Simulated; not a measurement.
Run report: CH4FNOSi, single-point calculation

- system: CH4FNOSi, multiplicity 7, SMILES FC1N[SiH2]O1
- method: UKS r2SCANh-d3bj/cc-pVTZ

Some settings of this run were made unusual or wrong on purpose. The geometry comes from this level: PBE0-D4/def2-TZVP. Figures and captions count atoms from 1; the log counts them from 0 in places.

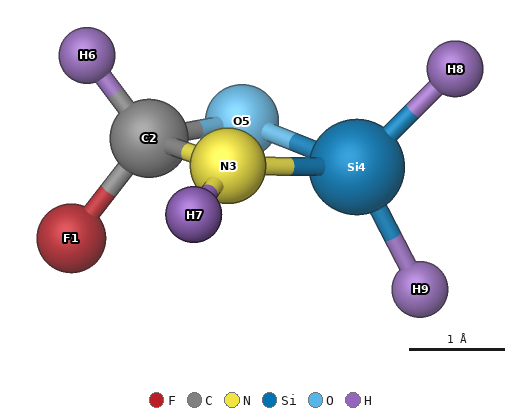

Figure 1. The structure as given in the input (ball-and-stick view, seen at an oblique angle; atoms are numbered from 1 in the order of the input).

### The input
```yaml
crystal:
  periodic: [false, false, false]
  atoms:
    - {symbol: F, position_ang: [-0.120692, 2.017641, 0.407117]}
    - {symbol: C, position_ang: [0.130223, 0.957507, -0.429449]}
    - {symbol: N, position_ang: [0.918100, -0.058925, 0.202815]}
    - {symbol: Si, position_ang: [-0.465983, -1.079519, 0.182712]}
    - {symbol: O, position_ang: [-1.050301, 0.241841, -0.675766]}
    - {symbol: H, position_ang: [0.540639, 1.390254, -1.346992]}
    - {symbol: H, position_ang: [1.676041, 0.185952, 0.813352]}
    - {symbol: H, position_ang: [-0.373400, -2.315833, -0.626868]}
    - {symbol: H, position_ang: [-1.166028, -1.385216, 1.455981]}
basis:
  gaussian: {orbitals: cc-pVTZ}
magnetization: {spin_polarized: true, initial_magnetization: 6}
hamiltonian: {xc: {name: r2SCANh}, dispersion: d3bj}
output: {forces: true}
```

Machine: 2 threads of Arm Neoverse N1, 23 GiB of memory available, shared host.

Command:
```bash
dft run in.yaml --threads 2 --pin off --events-out ev --progress --plain --max-ram 4352MiB
```

### Log
```
Warning: the engine holds no damping parameters fitted to this dispersion correction and functional, so the run takes those fitted to r2scanh beside the three-body term, which d3bj leaves out (hamiltonian.dispersion, under Limitations)
Functional definition: r2SCANh
  name "r2SCANh"
  cite "Bursch, Neugebauer, Ehlert & Grimme, J. Chem. Phys. 156, 134105 (2022) doi:10.1063/5.0086040"
  cite "Furness, Kaplan, Ning, Perdew & Sun, J. Phys. Chem. Lett. 11, 8208 (2020) doi:10.1021/acs.jpclett.0c02405"
  cite "Furness, Kaplan, Ning, Perdew & Sun, J. Phys. Chem. Lett. 11, 9248 (2020) doi:10.1021/acs.jpclett.0c03077"
  parent r2scan
  parameter a = 0.1
  parameter k0 = 0.174
  parameter k1 = 0.065
  parameter a1 = 4.9479
  exchange = (1 - a)*r2scan_x(k0 = k0, k1 = k1, a1 = a1) + a*exact_x
  correlation = r2scan_c
1167 factors; their error is unknown
mean field evaluation 1: about -15197.1058 eV, gradient 5.2e1 eV
mean field evaluation 2: about -15153.2415 eV, gradient 1.2e2 eV
mean field evaluation 4: about -15207.1805 eV, gradient 2.5e1 eV
mean field evaluation 8: about -15210.2480 eV, gradient 4.0e0 eV
mean field evaluation 16: about -15210.7162 eV, gradient 2.4e-1 eV
mean field evaluation 32: about -15210.6956 eV, gradient 5.3e-5 eV
mean field -15210.69562694 eV, -558.9827541103 hartree, gradient 3.0e-5 eV, S^2 12.018133; 5 other end points of the search recorded, 0 dependent functions left out
the calculation of the forces begins
reference -15210.69564038 eV, -558.9827546040 hartree; 27, 21 occupied and 183, 189 virtual orbitals, 1167 factors
Total energy: -15210.74316107 eV, -558.9845009573 hartree
Atom 0 at    -0.120692     2.017641     0.407117 Å, force     0.374643    -0.834663    -0.471364 eV/Å
Atom 1 at     0.130223     0.957507    -0.429449 Å, force    -0.934005     2.500507     0.407517 eV/Å
Atom 2 at     0.918100    -0.058925     0.202815 Å, force     0.272465     1.552811    -1.317656 eV/Å
Atom 3 at    -0.465983    -1.079519     0.182712 Å, force    -1.985144    -3.489251     1.121370 eV/Å
Atom 4 at    -1.050301     0.241841    -0.675766 Å, force    -0.804006     3.526882    -1.170782 eV/Å
Atom 5 at     0.540639     1.390254    -1.346992 Å, force     0.266533    -0.371025    -0.399603 eV/Å
Atom 6 at     1.676041     0.185952     0.813352 Å, force     3.497805     1.449019     2.209369 eV/Å
Atom 7 at    -0.373400    -2.315833    -0.626868 Å, force     1.124567    -5.467396    -4.548246 eV/Å
Atom 8 at    -1.166028    -1.385216     1.455981 Å, force    -1.812859     1.133116     4.169394 eV/Å
Dipole moment:     0.111492     0.441114    -0.442291 e Å
```

### What the run reported

| quantity | value |
| --- | --- |
| outcome | converged |
| total energy | −15210.7432 eV |
| mean-field energy | −15210.6956 eV |
| dispersion energy | −0.0475 eV |
| ⟨S²⟩ | 12.018 |
| SCF solution under orbital rotations | stable |
| largest force (length of the vector) | 7.200 eV/Å |
| dipole moment | 3.05 D |
| wall time | 52 s (CPU time 1.7 min) |
| peak memory | 0.7 GiB |

### What went wrong

A setting was made wrong on purpose: spin. The program still converged, but the numbers can't be taken as results for the intended system. Warnings of the run: the dispersion correction has no parameters fitted for this combination and takes those fitted for R2SCANH with other terms.
